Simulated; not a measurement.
**C10H10Cl2Ti: a spread of methods and bases**

How do the results and run time of C10H10Cl2Ti respond when the settings are drawn wide?

Computed with an electronic-structure code, Gaussian basis. Level: the settings change from run to run.

**1. The relaxed structure**

The structure was relaxed beforehand with PBE0-D4 in a triple-zeta def2 set.

SMILES `[Cl][Ti]12345678([Cl])([C@H]9[C@@H]1[C@@H]2[C@@H]3[C@H]94)[C@H]1[C@@H]5[C@@H]6[C@@H]7[C@H]18`, 23 atoms, charge 0, spin multiplicity 1.

Atoms are counted from 1 here; the program's logs count them from 0.

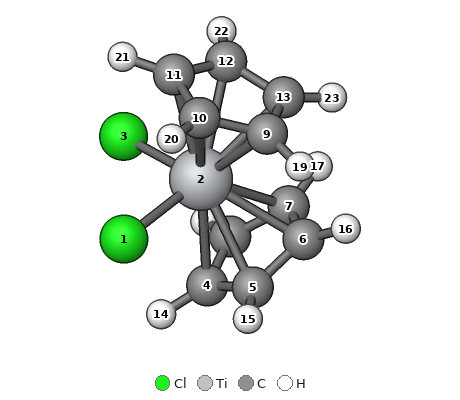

The structure; chlorine green, titanium light grey, carbon grey, hydrogen white; atoms are numbered from 1 in the order of the file.

Coordinates:

```xyz
23

Cl    0.21434    0.57087   -2.68285
Ti    0.21849   -0.22633   -0.50429
Cl    1.35720   -2.19894   -0.94441
C    -1.86634   -1.14775   -1.23977
C    -2.11110    0.17019   -0.78688
C    -1.83626    0.21503    0.58644
C    -1.39728   -1.07170    0.98607
C    -1.45402   -1.91352   -0.14154
C     0.70568    1.79062    0.60973
C     1.68777    1.67227   -0.39278
C     2.45715    0.53380   -0.12025
C     1.98121   -0.03796    1.08334
C     0.91201    0.74331    1.54161
H    -1.92657   -1.48442   -2.26209
H    -2.40890    1.00267   -1.40419
H    -1.93082    1.07955    1.22399
H    -1.10101   -1.36783    1.98038
H    -1.15625   -2.94799   -0.16939
H    -0.04701    2.56149    0.66783
H     1.78000    2.30360   -1.26021
H     3.23365    0.12684   -0.74754
H     2.34839   -0.94431    1.53782
H     0.33964    0.57052    2.43900
```

**2. revPBE/ANO-RCC-VTZP**

This run has charge -1, multiplicity 2, relativity set to none.

in.yaml

```yaml
crystal:
  periodic: [false, false, false]
  atoms:
    - {symbol: Cl, position_ang: [0.214344, 0.570872, -2.682847]}
    - {symbol: Ti, position_ang: [0.218493, -0.226326, -0.504287]}
    - {symbol: Cl, position_ang: [1.357197, -2.198940, -0.944406]}
    - {symbol: C, position_ang: [-1.866335, -1.147745, -1.239771]}
    - {symbol: C, position_ang: [-2.111095, 0.170186, -0.786880]}
    - {symbol: C, position_ang: [-1.836257, 0.215029, 0.586443]}
    - {symbol: C, position_ang: [-1.397282, -1.071695, 0.986067]}
    - {symbol: C, position_ang: [-1.454018, -1.913525, -0.141541]}
    - {symbol: C, position_ang: [0.705683, 1.790625, 0.609733]}
    - {symbol: C, position_ang: [1.687772, 1.672266, -0.392782]}
    - {symbol: C, position_ang: [2.457154, 0.533798, -0.120246]}
    - {symbol: C, position_ang: [1.981211, -0.037960, 1.083340]}
    - {symbol: C, position_ang: [0.912011, 0.743308, 1.541614]}
    - {symbol: H, position_ang: [-1.926575, -1.484415, -2.262086]}
    - {symbol: H, position_ang: [-2.408899, 1.002675, -1.404194]}
    - {symbol: H, position_ang: [-1.930821, 1.079548, 1.223986]}
    - {symbol: H, position_ang: [-1.101006, -1.367828, 1.980382]}
    - {symbol: H, position_ang: [-1.156247, -2.947986, -0.169390]}
    - {symbol: H, position_ang: [-0.047009, 2.561488, 0.667828]}
    - {symbol: H, position_ang: [1.779997, 2.303597, -1.260213]}
    - {symbol: H, position_ang: [3.233647, 0.126837, -0.747544]}
    - {symbol: H, position_ang: [2.348386, -0.944309, 1.537818]}
    - {symbol: H, position_ang: [0.339638, 0.570520, 2.439005]}
basis:
  gaussian: {orbitals: ANO-RCC-VTZP}
total_charge: -1
magnetization: {spin_polarized: true, initial_magnetization: 1}
hamiltonian: {xc: {name: revPBE}, pseudopotentials: {relativity: none}}
output: {forces: true}
```

Started as:

```console
> dft run in.yaml --threads 11 --pin off --events-out ev --progress --plain --max-ram 110592MiB --backend cuda --devices 0, --max-vram 75GiB
```

Log (excerpt; [...] marks lines left out):

```text
Functional definition: revPBE
  name "revPBE"
  cite "Zhang & Yang, Phys. Rev. Lett. 80, 890 (1998) doi:10.1103/PhysRevLett.80.890"
  cite "Perdew, Burke & Ernzerhof, Phys. Rev. Lett. 77, 3865 (1996) doi:10.1103/PhysRevLett.77.3865"
[...]
3821 factors; their error is unknown
[...]
mean field -58629.19774890 eV, -2154.5832769746 hartree, gradient 2.0e-5 eV, S^2 0.754611; 6 other end points of the search recorded, 0 dependent functions left out
[...]
reference -58629.19788896 eV, -2154.5832821218 hartree; 64, 63 occupied and 503, 504 virtual orbitals, 3821 factors
WARN: the results are in doubt because the basis set is contracted for relativity, which is off
Total energy: -58629.19788896 eV, -2154.5832821218 hartree
Atom 0 at     0.214344     0.570872    -2.682847 Å, force     0.177528     0.317730    -1.714455 eV/Å
Atom 1 at     0.218493    -0.226326    -0.504287 Å, force    -0.491940     0.509136     1.136451 eV/Å
Atom 2 at     1.357197    -2.198940    -0.944406 Å, force     0.851375    -1.383390    -0.659397 eV/Å
Atom 3 at    -1.866335    -1.147745    -1.239771 Å, force    -0.277300    -0.291131    -0.491410 eV/Å
Atom 4 at    -2.111095     0.170186    -0.786880 Å, force    -0.423254     0.553718    -0.291621 eV/Å
Atom 5 at    -1.836257     0.215029     0.586443 Å, force    -0.266907     0.208123     0.424497 eV/Å
Atom 6 at    -1.397282    -1.071695     0.986067 Å, force    -0.341974    -0.442971     0.556441 eV/Å
Atom 7 at    -1.454018    -1.913525    -0.141541 Å, force    -0.174407    -0.566365     0.294178 eV/Å
Atom 8 at     0.705683     1.790625     0.609733 Å, force     0.025411     0.772027     0.168139 eV/Å
Atom 9 at     1.687772     1.672266    -0.392782 Å, force     0.105913     0.639627    -0.128594 eV/Å
Atom 10 at     2.457154     0.533798    -0.120246 Å, force     0.590492    -0.033186    -0.229391 eV/Å
Atom 11 at     1.981211    -0.037960     1.083340 Å, force     0.336371    -0.464889     0.493960 eV/Å
Atom 12 at     0.912011     0.743308     1.541614 Å, force    -0.130970     0.200390     0.486318 eV/Å
Atom 13 at    -1.926575    -1.484415    -2.262086 Å, force     0.021809    -0.069279    -0.225674 eV/Å
Atom 14 at    -2.408899     1.002675    -1.404194 Å, force    -0.063811     0.197976    -0.144167 eV/Å
Atom 15 at    -1.930821     1.079548     1.223986 Å, force     0.003495     0.214241     0.150437 eV/Å
Atom 16 at    -1.101006    -1.367828     1.980382 Å, force     0.091830    -0.094772     0.241424 eV/Å
Atom 17 at    -1.156247    -2.947986    -0.169390 Å, force     0.096964    -0.218143    -0.001633 eV/Å
Atom 18 at    -0.047009     2.561488     0.667828 Å, force    -0.190549     0.198123    -0.012541 eV/Å
Atom 19 at     1.779997     2.303597    -1.260213 Å, force    -0.008513     0.126629    -0.202653 eV/Å
Atom 20 at     3.233647     0.126837    -0.747544 Å, force     0.144666    -0.103125    -0.157540 eV/Å
Atom 21 at     2.348386    -0.944309     1.537818 Å, force     0.080785    -0.215647     0.105035 eV/Å
Atom 22 at     0.339638     0.570520     2.439005 Å, force    -0.157015    -0.054824     0.202196 eV/Å
Dipole moment:    -0.387637     0.401568     0.894546 e Å
In doubt: the basis set is contracted for relativity, which is off
```

It took 11 s on 1 × H100 with 11 threads of AMD EPYC 7R13, shared host; peak host memory 1.8 GiB.

Largest force 1.753 eV/Å, ⟨S²⟩ 0.755. The log holds a warning on this run.

**3. rPW86-PBE/cc-pVTZ**

Options: charge +1, multiplicity 2, restricted open-shell orbitals, D3(BJ) with three-body dispersion.

Changes to in.yaml since step 2:

```diff
@@ -27,6 +27,5 @@
 basis:
-  gaussian: {orbitals: ANO-RCC-VTZP}
-total_charge: -1
-magnetization: {spin_polarized: true, initial_magnetization: 1}
-hamiltonian: {xc: {name: revPBE}, pseudopotentials: {relativity: none}}
-output: {forces: true}
+  gaussian: {orbitals: cc-pVTZ}
+total_charge: 1
+magnetization: {spin_polarized: false, initial_magnetization: 1}
+hamiltonian: {xc: {name: rPW86-PBE}, dispersion: d3bjatm}
```

Same command.

Log (excerpt; [...] marks lines left out):

```text
Functional definition: rPW86-PBE
  name "rPW86-PBE"
  cite "Murray, Lee & Langreth, J. Chem. Theory Comput. 5, 2754 (2009) doi:10.1021/ct900365q"
  cite "Perdew, Burke & Ernzerhof, Phys. Rev. Lett. 77, 3865 (1996) doi:10.1103/PhysRevLett.77.3865"
  parent pbe
[...]
3293 factors; their error is unknown
[...]
mean field -58755.04910428 eV, -2159.2082289796 hartree, gradient 3.1e-5 eV, S^2 0.750000; 10 other end points of the search recorded, 0 dependent functions left out
reference -58755.04926434 eV, -2159.2082348618 hartree; 63, 62 occupied and 513, 514 virtual orbitals, 3293 factors
Total energy: -58756.08447304 eV, -2159.2462780799 hartree
```

It took 20 s on 1 × H100 with 11 threads of AMD EPYC 7R13, shared host; peak host memory 2 GiB.

**4. r2SCAN0/cc-pVTZ**

Set apart from the defaults: atoms shaken by 0.08 Å.

in.yaml

```yaml
crystal:
  periodic: [false, false, false]
  atoms:
    - {symbol: Cl, position_ang: [0.187795, 0.484139, -2.770354]}
    - {symbol: Ti, position_ang: [0.098988, -0.145298, -0.502981]}
    - {symbol: Cl, position_ang: [1.521011, -2.239397, -0.871916]}
    - {symbol: C, position_ang: [-1.844813, -1.176945, -1.165557]}
    - {symbol: C, position_ang: [-2.089887, 0.137226, -0.618964]}
    - {symbol: C, position_ang: [-1.955427, 0.326030, 0.654281]}
    - {symbol: C, position_ang: [-1.419255, -1.143963, 1.054785]}
    - {symbol: C, position_ang: [-1.455038, -1.943104, -0.079028]}
    - {symbol: C, position_ang: [0.752281, 1.841152, 0.487794]}
    - {symbol: C, position_ang: [1.674412, 1.539845, -0.479235]}
    - {symbol: C, position_ang: [2.564848, 0.577607, -0.134209]}
    - {symbol: C, position_ang: [1.953631, 0.010885, 1.152981]}
    - {symbol: C, position_ang: [0.930712, 0.664919, 1.487215]}
    - {symbol: H, position_ang: [-1.963272, -1.630135, -2.231080]}
    - {symbol: H, position_ang: [-2.451201, 1.156592, -1.312082]}
    - {symbol: H, position_ang: [-1.803508, 1.067203, 1.246183]}
    - {symbol: H, position_ang: [-1.131291, -1.423180, 1.987563]}
    - {symbol: H, position_ang: [-1.041287, -2.955794, -0.288306]}
    - {symbol: H, position_ang: [0.058487, 2.540949, 0.714310]}
    - {symbol: H, position_ang: [1.795443, 2.404944, -1.133900]}
    - {symbol: H, position_ang: [3.312861, 0.090567, -0.809586]}
    - {symbol: H, position_ang: [2.381148, -0.968416, 1.630928]}
    - {symbol: H, position_ang: [0.445139, 0.666510, 2.391172]}
basis:
  gaussian: {orbitals: cc-pVTZ}
hamiltonian: {xc: {name: r2SCAN0}}
output: {forces: true}
```

Same command.

Log (excerpt; [...] marks lines left out):

```text
Functional definition: r2SCAN0
  name "r2SCAN0"
  cite "Bursch, Neugebauer, Ehlert & Grimme, J. Chem. Phys. 156, 134105 (2022) doi:10.1063/5.0086040"
  cite "Furness, Kaplan, Ning, Perdew & Sun, J. Phys. Chem. Lett. 11, 8208 (2020) doi:10.1021/acs.jpclett.0c02405"
  cite "Furness, Kaplan, Ning, Perdew & Sun, J. Phys. Chem. Lett. 11, 9248 (2020) doi:10.1021/acs.jpclett.0c03077"
  parent r2scan
[...]
3517 factors; their error is unknown
[...]
mean field -58688.30775411 eV, -2156.7555295998 hartree, gradient 2.8e-5 eV, S^2 0.000000; 0 other end points of the search recorded, 0 dependent functions left out
[...]
reference -58688.30777179 eV, -2156.7555302495 hartree; 63, 63 occupied and 513, 513 virtual orbitals, 3517 factors
Total energy: -58688.30777179 eV, -2156.7555302495 hartree
Atom 0 at     0.187795     0.484139    -2.770354 Å, force    -0.189490    -0.071851     0.581809 eV/Å
[...]
Atom 13 at    -1.963272    -1.630135    -2.231080 Å, force     0.280463     1.626285     2.274596 eV/Å
Atom 14 at    -2.451201     1.156592    -1.312082 Å, force     1.226608    -3.504888     1.769122 eV/Å
Atom 15 at    -1.803508     1.067203     1.246183 Å, force     0.107905     4.701310     3.349879 eV/Å
Atom 16 at    -1.131291    -1.423180     1.987563 Å, force     0.809961    -0.662972     2.407388 eV/Å
Atom 17 at    -1.041287    -2.955794    -0.288306 Å, force    -0.589709     0.981537     0.988729 eV/Å
Atom 18 at     0.058487     2.540949     0.714310 Å, force    -1.667637     2.321905    -0.187129 eV/Å
Atom 19 at     1.795443     2.404944    -1.133900 Å, force     0.291719    -1.204868    -0.913412 eV/Å
Atom 20 at     3.312861     0.090567    -0.809586 Å, force    -0.880543     0.634568     1.146099 eV/Å
Atom 21 at     2.381148    -0.968416     1.630928 Å, force    -0.983946     2.295171    -0.978718 eV/Å
Atom 22 at     0.445139     0.666510     2.391172 Å, force    -1.243404    -0.404108     1.692465 eV/Å
Dipole moment:    -0.499328     0.569807     1.022742 e Å
```

Wall time 3.8 s (1 × H100 with 11 threads of AMD EPYC 7R13, shared host); peak host memory 1.6 GiB.

Largest force 10.442 eV/Å, dipole 6.11 D.

**5. PBEsol/cc-pVDZ**

Set apart from the defaults: atoms shaken by 0.08 Å.

in.yaml

```yaml
crystal:
  periodic: [false, false, false]
  atoms:
    - {symbol: Cl, position_ang: [0.201334, 0.598029, -2.661441]}
    - {symbol: Ti, position_ang: [0.182397, -0.179575, -0.503954]}
    - {symbol: Cl, position_ang: [1.419524, -2.238855, -1.025702]}
    - {symbol: C, position_ang: [-1.868100, -1.171645, -1.214248]}
    - {symbol: C, position_ang: [-2.178020, 0.155570, -0.665833]}
    - {symbol: C, position_ang: [-1.704645, 0.252839, 0.650861]}
    - {symbol: C, position_ang: [-1.430744, -1.152386, 0.932760]}
    - {symbol: C, position_ang: [-1.514640, -1.885406, -0.258342]}
    - {symbol: C, position_ang: [0.613829, 1.728192, 0.476395]}
    - {symbol: C, position_ang: [1.647509, 1.566445, -0.311869]}
    - {symbol: C, position_ang: [2.602372, 0.533850, -0.054765]}
    - {symbol: C, position_ang: [1.943011, -0.041377, 1.118203]}
    - {symbol: C, position_ang: [0.982670, 0.743225, 1.623060]}
    - {symbol: H, position_ang: [-1.954791, -1.333739, -2.268916]}
    - {symbol: H, position_ang: [-2.368844, 0.993057, -1.414522]}
    - {symbol: H, position_ang: [-1.791736, 0.963259, 1.281751]}
    - {symbol: H, position_ang: [-1.057861, -1.435123, 1.929472]}
    - {symbol: H, position_ang: [-1.201078, -2.991350, -0.115631]}
    - {symbol: H, position_ang: [0.044688, 2.593144, 0.691777]}
    - {symbol: H, position_ang: [1.873002, 2.228567, -1.240784]}
    - {symbol: H, position_ang: [3.192697, 0.064444, -0.689386]}
    - {symbol: H, position_ang: [2.341650, -0.957892, 1.518526]}
    - {symbol: H, position_ang: [0.281790, 0.602511, 2.299464]}
basis:
  gaussian: {orbitals: cc-pVDZ}
hamiltonian: {xc: {name: PBEsol}}
output: {forces: true}
```

Started as:

```console
> dft run in.yaml --threads 11 --pin off --events-out ev --progress --plain --max-ram 110592MiB --backend cpu
```

Log (excerpt; [...] marks lines left out):

```text
Functional definition: PBEsol
  name "PBEsol"
  cite "Perdew et al., Phys. Rev. Lett. 100, 136406 (2008) doi:10.1103/PhysRevLett.100.136406"
  cite "Perdew, Burke & Ernzerhof, Phys. Rev. Lett. 77, 3865 (1996) doi:10.1103/PhysRevLett.77.3865"
  parent pbesol
[...]
3373 factors; their error is unknown
[...]
mean field -58558.13563249 eV, -2151.9717923640 hartree, gradient 4.4e-5 eV, S^2 0.000000; 0 other end points of the search recorded, 0 dependent functions left out
[...]
reference -58558.13572874 eV, -2151.9717959011 hartree; 63, 63 occupied and 206, 206 virtual orbitals, 3373 factors
Total energy: -58558.13572874 eV, -2151.9717959011 hartree
Atom 0 at     0.201334     0.598029    -2.661441 Å, force    -0.112294     0.005844     0.001553 eV/Å
Atom 1 at     0.182397    -0.179575    -0.503954 Å, force     0.516483    -1.541180    -0.355344 eV/Å
[...]
Atom 13 at    -1.954791    -1.333739    -2.268916 Å, force    -0.133818    -0.508689    -0.926108 eV/Å
Atom 14 at    -2.368844     0.993057    -1.414522 Å, force    -0.090563    -0.572217     1.003515 eV/Å
Atom 15 at    -1.791736     0.963259     1.281751 Å, force    -0.652399     5.639589     4.859426 eV/Å
Atom 16 at    -1.057861    -1.435123     1.929472 Å, force    -0.027315    -0.558961    -0.145661 eV/Å
Atom 17 at    -1.201078    -2.991350    -0.115631 Å, force    -0.488547     1.430831    -0.976772 eV/Å
Atom 18 at     0.044688     2.593144     0.691777 Å, force    -1.131252     1.192501    -0.210170 eV/Å
Atom 19 at     1.873002     2.228567    -1.240784 Å, force    -0.633132    -0.789964     1.229888 eV/Å
Atom 20 at     3.192697     0.064444    -0.689386 Å, force     3.539483    -2.277214    -3.369270 eV/Å
Atom 21 at     2.341650    -0.957892     1.518526 Å, force     0.077395    -0.792809     0.700415 eV/Å
Atom 22 at     0.281790     0.602511     2.299464 Å, force    -3.320871    -1.121047     4.357233 eV/Å
Dipole moment:    -0.407808     0.441731     0.829099 e Å
```

Wall time 4.3 s (11 threads of AMD EPYC 7R13, shared host); peak memory 0.86 GiB.

Largest force 13.028 eV/Å, dipole 4.92 D.

**6. PBE0-DH/def2-mTZVPP**

This run has atoms shaken by 0.08 Å, high accuracy.

in.yaml

```yaml
crystal:
  periodic: [false, false, false]
  atoms:
    - {symbol: Cl, position_ang: [0.127225, 0.492602, -2.696061]}
    - {symbol: Ti, position_ang: [0.123567, -0.249041, -0.374855]}
    - {symbol: Cl, position_ang: [1.381582, -2.295476, -1.091581]}
    - {symbol: C, position_ang: [-1.811928, -1.124091, -1.202672]}
    - {symbol: C, position_ang: [-2.262833, 0.039476, -0.816935]}
    - {symbol: C, position_ang: [-1.573635, 0.176190, 0.709244]}
    - {symbol: C, position_ang: [-1.198348, -1.071245, 1.087904]}
    - {symbol: C, position_ang: [-1.543869, -1.912358, -0.186109]}
    - {symbol: C, position_ang: [0.682418, 1.817669, 0.634439]}
    - {symbol: C, position_ang: [1.736876, 1.688400, -0.575369]}
    - {symbol: C, position_ang: [2.493964, 0.511410, -0.074954]}
    - {symbol: C, position_ang: [1.973515, 0.017275, 1.064695]}
    - {symbol: C, position_ang: [0.827343, 0.850630, 1.519204]}
    - {symbol: H, position_ang: [-1.975673, -1.482626, -2.215111]}
    - {symbol: H, position_ang: [-2.514170, 1.114613, -1.378528]}
    - {symbol: H, position_ang: [-1.904150, 0.953403, 1.128776]}
    - {symbol: H, position_ang: [-1.118932, -1.388274, 1.954589]}
    - {symbol: H, position_ang: [-1.170850, -3.034241, -0.227609]}
    - {symbol: H, position_ang: [-0.060545, 2.655830, 0.401052]}
    - {symbol: H, position_ang: [1.810065, 2.155829, -1.298136]}
    - {symbol: H, position_ang: [3.155999, 0.053963, -0.828007]}
    - {symbol: H, position_ang: [2.386735, -1.068966, 1.504265]}
    - {symbol: H, position_ang: [0.269086, 0.631388, 2.366880]}
basis:
  gaussian: {orbitals: def2-mTZVPP}
hamiltonian: {xc: {name: PBE0-DH}}
accuracy: high
output: {forces: true}
```

Started as:

```console
> dft run in.yaml --threads 11 --pin off --events-out ev --progress --plain --max-ram 110592MiB --backend cuda --devices 0, --max-vram 75GiB
```

Log (excerpt; [...] marks lines left out):

```text
Functional definition: PBE0-DH
  name "PBE0-DH"
  cite "Brémond & Adamo, J. Chem. Phys. 135, 024106 (2011) doi:10.1063/1.3604569"
  cite "Perdew, Burke & Ernzerhof, Phys. Rev. Lett. 77, 3865 (1996) doi:10.1103/PhysRevLett.77.3865"
[...]
7133 factors; integrals over basis functions are off by at most 6.6e-8 eV
[...]
mean field -58655.29365415 eV, -2155.5422838040 hartree, gradient 8.2e-8 eV, S^2 0.000000; 0 other end points of the search recorded, 0 dependent functions left out
25 core orbitals not correlated: weight in the atoms' cores, before any rotation towards them, 1.000 or more for the frozen orbitals, at most 0.000 for the correlated occupied ones
reference -58655.29365684 eV, -2155.5422839027 hartree; 38, 38 occupied and 264, 264 virtual orbitals, 7133 factors
second order -75.06641488 eV of doubles, -0.00000000 eV of singles
[...]
Atom 13 at    -1.975673    -1.482626    -2.215111 Å, force     0.437755    -0.092564     0.179993 eV/Å
Atom 14 at    -2.514170     1.114613    -1.378528 Å, force     0.703622    -3.663166     1.274371 eV/Å
Atom 15 at    -1.904150     0.953403     1.128776 Å, force    -1.707881     6.058023     4.055460 eV/Å
Atom 16 at    -1.118932    -1.388274     1.954589 Å, force     1.429741    -3.245812     8.053409 eV/Å
Atom 17 at    -1.170850    -3.034241    -0.227609 Å, force    -1.033209     2.750539    -0.135309 eV/Å
Atom 18 at    -0.060545     2.655830     0.401052 Å, force     0.890117    -1.573414     1.371545 eV/Å
Atom 19 at     1.810065     2.155829    -1.298136 Å, force     1.161576     8.220522   -12.666154 eV/Å
Atom 20 at     3.155999     0.053963    -0.828007 Å, force    -0.046791    -0.109298     1.200977 eV/Å
Atom 21 at     2.386735    -1.068966     1.504265 Å, force    -1.550844     3.532586    -0.993295 eV/Å
Atom 22 at     0.269086     0.631388     2.366880 Å, force    -0.693884    -0.037528     1.353130 eV/Å
Dipole moment:    -0.663949     0.498397     0.979630 e Å
```

Run time: 13 s. Hardware: 1 × H100 with 11 threads of AMD EPYC 7R13, shared host; peak host memory 5.6 GiB.

Largest force 22.293 eV/Å, dipole 6.17 D.

(Part 1 of 2 ends here.)
